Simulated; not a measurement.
# Ni on the B site in BP: how the atoms around it move

Ni on the B site in BP, a crystal with space group F4̄3m: neutral, in a supercell of 54 atoms whose total spin moment was set to 1 μB. The atoms were relaxed with r²SCAN.

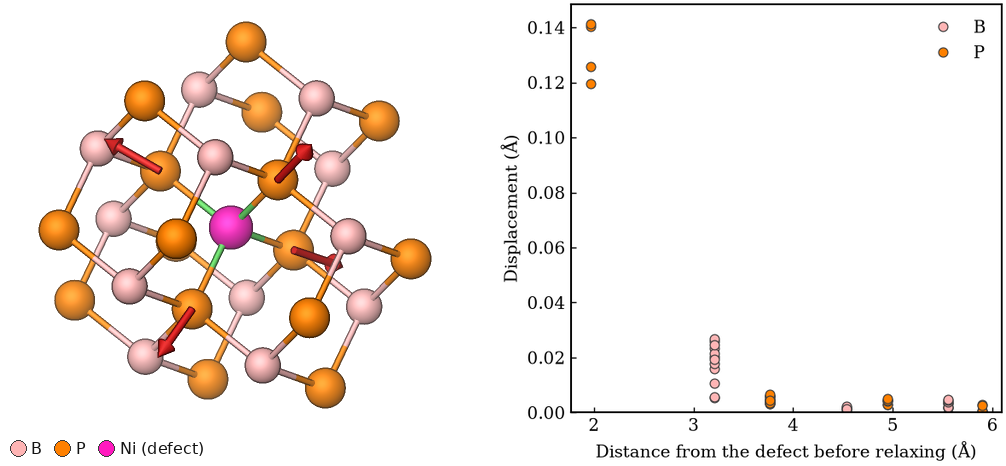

Left: the surroundings of the defect before relaxing, with arrows 11 times as long as the displacements. Right: how far each other atom moves.

The nearest neighbours of the Ni atom are four P. Their distance from it grows from 1.96 to 2.10 Å on average. The largest displacement of another atom is 0.14 Å; beyond 4.8 Å, half the shortest distance between a defect and its periodic image, no atom moves by more than 0.01 Å.

The run (relaxation of atoms, r2SCAN, spin-polarised, NiB26P27, 54 atoms, k-mesh 2×2×2, cutoff 500 eV) took 16 min on 4 threads of Arm Neoverse V1, shared host.
